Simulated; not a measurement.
**NbRu$_{3}$: 7 runs along one coordinate**

System: NbRu$_{3}$ (Pm-3m, 4 atoms in the cell).
Method: Kohn-Sham DFT of a periodic cell, PBEsol, all-electron LAPW, scalar-relativistic, no spin polarisation.

The 7 runs differ only in the geometry, by an even scaling of the cell at fixed fractional positions. The structure derives from a Materials Project entry.

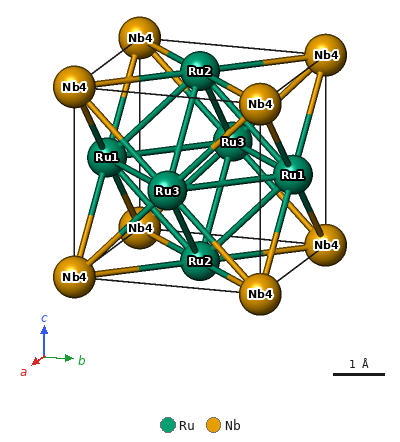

Figure 1. The structure of run 4 (ball-and-stick view of the cell of the calculation, seen slightly off an axis; atoms are numbered from 1 in the order of the input). An atom can appear more than once, as a periodic image.

### Input of run 4
```yaml
crystal:
  lattice:
    - [3.88511099, 0.0, 0.0]
    - [0.0, 3.88511099, 0.0]
    - [0.0, 0.0, 3.88511099]
  atoms:
    - { symbol: Ru, position: [0.5, 0.0, 0.5] }
    - { symbol: Ru, position: [0.5, 0.5, 0.0] }
    - { symbol: Ru, position: [0.0, 0.5, 0.5] }
    - { symbol: Nb, position: [0.0, 0.0, 0.0] }
kpoints:
  mp_grid: { grid: [7, 7, 7] }
scf:
  occupations: { method: fermi_dirac, width: 0.05 }
hamiltonian:
  xc: pbesol
  pseudopotentials: { kind: all_electron, lapw: { basis_error: 0.001 } }
output:
  forces: true
  stress: true
  eigenvalues: true
```

Command:
```bash
dft run input.yaml --threads 2 --pin off --max-ram 8192MiB --backend cpu --events-out ev --progress --plain --runs-dir out
```

Run 5 differs from it as follows:
```diff
-    - [3.88511099, 0.0, 0.0]
-    - [0.0, 3.88511099, 0.0]
-    - [0.0, 0.0, 3.88511099]
+    - [3.9108409517, 0.0, 0.0]
+    - [0.0, 3.9108409517, 0.0]
+    - [0.0, 0.0, 3.9108409517]
```

### Results, with one run withheld

```tsv
run	volume per atom (Å³)	free energy per atom, from the lowest run given (meV)	pressure (GPa)
1	13.781	16.57	11.34
2	14.074	2.28	4.40
3	14.367	0.00	−1.80
4	14.661	8.45	−7.34
5	14.954	?	?
6	15.247	53.08	−16.69
7	15.540	87.28	−20.62
```

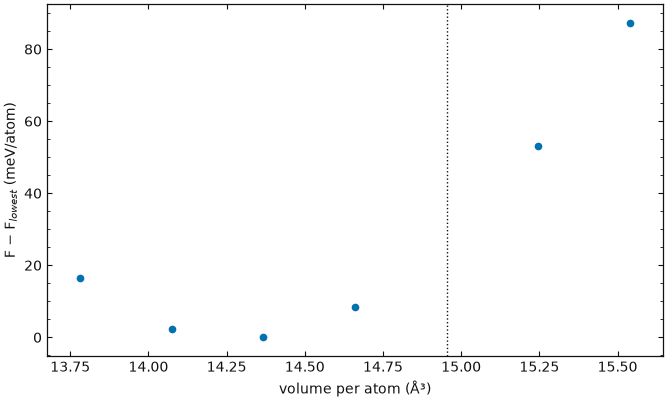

Figure 2. Free energy per atom of the runs given; the dotted line marks run 5.

Fit the runs given and predict run 5.

A cubic polynomial in V^(−2/3) (the Birch–Murnaghan form), fitted to the 6 runs given, misses them by at most 0.01 meV per atom. With x = V^(−2/3) − 0.16748 Å⁻², it reads F = 5.4937 − 4940.6 x + 1.0138e+06 x² + 1.5543e+06 x³ (meV per atom). At run 5 it gives 26.49 meV per atom, and the run itself gives 26.49. The slope of the fit gives a pressure −dF/dV of −12.28 GPa there, and the run prints −12.28 GPa. The fit has its minimum at 14.279 Å³ per atom, where V d²F/dV² gives 295 GPa: the bulk modulus at this level, since symmetry fixes the shape and the positions.

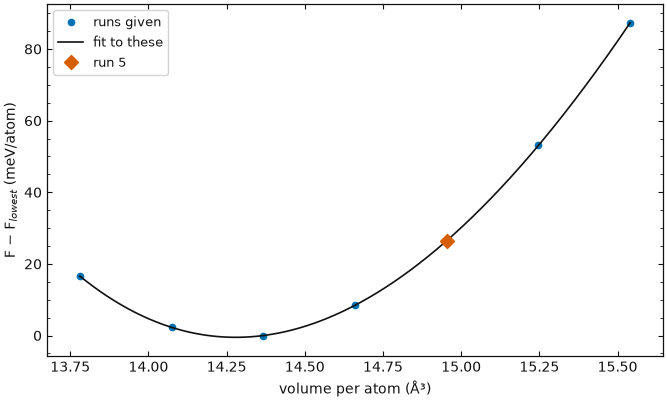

Figure 3. The fit and the withheld run.

### Output, shortened to warnings, some set-up lines, iterations and results (run 5)
```
Basis set: ecut = 256.0964179836486 eV, 587 PW (Γ), exchange–correlation at level 2
Symmetry: 48 space group operations
k-points: 20 of 343
Initial density: superposition of atomic densities (chi_scale 0.1, normalization cell, long waves kept (reshape's long-wave potential 0.00 eV rms))
[...]
SCF iter   1: F=—  HF=-473590.913814 eV  |F-HF|=—  |Δ(HF+E_count)|=         —  Δρ=4.47e-2  dr2=7.13e-1  ethr=6.65e-4  ⟨swp⟩=2.4  Hψ=8143  notcnv=0
SCF iter   2: F=—  HF=-473588.971350 eV  |F-HF|=—  |Δ(HF+E_count)|=    1.94e0  Δρ=4.03e-2  dr2=2.24e0  ethr=6.65e-4  ⟨swp⟩=2.8  Hψ=4059  notcnv=0
SCF iter   3: F=—  HF=-473588.562361 eV  |F-HF|=—  |Δ(HF+E_count)|=   4.09e-1  Δρ=1.88e-2  dr2=2.83e-1  ethr=6.65e-4  ⟨swp⟩=2.4  Hψ=3631  notcnv=0
SCF iter   4: F=—  HF=-473588.424612 eV  |F-HF|=—  |Δ(HF+E_count)|=   1.38e-1  Δρ=1.08e-2  dr2=5.64e-2  ethr=2.64e-4  ⟨swp⟩=2.0  Hψ=3560  notcnv=0
SCF iter   5: F=—  HF=-473588.393556 eV  |F-HF|=—  |Δ(HF+E_count)|=         —  Δρ=4.12e-3  dr2=9.60e-3  ethr=5.28e-5  ⟨swp⟩=2.0  Hψ=3816  notcnv=0
SCF iter   6: F=—  HF=-473588.391012 eV  |F-HF|=—  |Δ(HF+E_count)|=   2.54e-3  Δρ=1.29e-3  dr2=2.18e-3  ethr=8.97e-6  ⟨swp⟩=2.0  Hψ=3821  notcnv=0
SCF iter   7: F=—  HF=-473588.390854 eV  |F-HF|=—  |Δ(HF+E_count)|=   1.58e-4  Δρ=5.86e-4  dr2=5.48e-4  ethr=2.04e-6  ⟨swp⟩=2.0  Hψ=3821  notcnv=0
SCF iter   8: F=—  HF=-473588.390771 eV  |F-HF|=—  |Δ(HF+E_count)|=   8.29e-5  Δρ=9.00e-5  dr2=1.15e-5  ethr=1.08e-8  ⟨swp⟩=2.0  Hψ=6462  notcnv=0
SCF iter   9: F=—  HF=-473588.390769 eV  |F-HF|=—  |Δ(HF+E_count)|=   2.07e-6  Δρ=4.45e-5  dr2=1.64e-6  ethr=1.08e-8  ⟨swp⟩=2.0  Hψ=3821  notcnv=0
SCF iter  10: F=—  HF=-473588.390768 eV  |F-HF|=—  |Δ(HF+E_count)|=   6.62e-7  Δρ=1.91e-5  dr2=3.03e-7  ethr=1.53e-9  ⟨swp⟩=2.0  Hψ=3821  notcnv=0
SCF iter  11: F=-473588.390768 eV  HF=-473588.390768 eV  |F-HF|=1.04e-8  |Δ(HF+E_count)|=   1.20e-7  Δρ=3.41e-6  dr2=1.09e-8  ethr=2.84e-10  ⟨swp⟩=2.1  Hψ=3823  notcnv=0
SCF 1 converged in 11 iterations: F = -473588.390768 eV  dr2 = 1.09e-8
SCF converged after 11 iterations
Free energy (F): -473588.390768 eV
Harris-Foulkes:  -473588.390768 eV  (|F-HF|=1.04e-8)
Internal energy: -473588.358349 eV  (E = F + TS)
E sigma→0 (E₀):  -473588.374559 eV
Entropy (-TS):   -0.032419 eV (-8.105 meV/atom)
Fermi energy:    23.146369 eV
--- Per-component energies (eV) ---
  E_band       = -11152.188515
  E_kinetic    = 491870.504273
  E_xc         = -13915.784710
  E_electrostatic = -951543.077913  (all electrons and nuclei)
  E_smearing   = -0.032419  (= −TS)
  E_closure    = 0.000000  (closes the sum)
  E_atoms      = -473546.542700  (free atoms, spherical and without spin; not in F)
  Σ components = -473588.390768   (vs F -473588.390768, Δ=0.00e0)
  Basis errors (estimates in eV, not in F): energy 1.7e-4 per atom: plane waves 1.3e-4 (9.2e-5 summed), levels above the bands 8.0e-94, relativity 2.4e-8, radial functions 4.0e-5, core shells 3.8e-7; eigenvalues (radial functions only) 1.0e-6; not estimated: angular momenta, meshes, grids; target …
--- Forces (eV/Å), atoms counted from 1 ---
  atom   1  Ru     0.00000000    -0.00000000     0.00000000
  atom   2  Ru     0.00000000     0.00000000    -0.00000000
  atom   3  Ru     0.00000000    -0.00000000    -0.00000000
  atom   4  Nb    -0.00000000    -0.00000000    -0.00000000
  max |Σ_I F_I| component: 6.84e-30 eV/Å
--- Stress (GPa, compression-positive) ---
      -12.280484       0.000000      -0.000000
        0.000000     -12.280484       0.000000
       -0.000000       0.000000     -12.280484
  P = ⅓ Tr σ = -12.2805 GPa (-122.805 kbar)
```

Time and hardware: 7 timed runs behind this (PBEsol single point; inputs of 4 atoms) took 8.6 to 9 s of wall time each (median 8.8 s), on 2 threads of Intel Xeon 6975P-C (Granite Rapids). The hosts were shared with other jobs. The program was a development build.
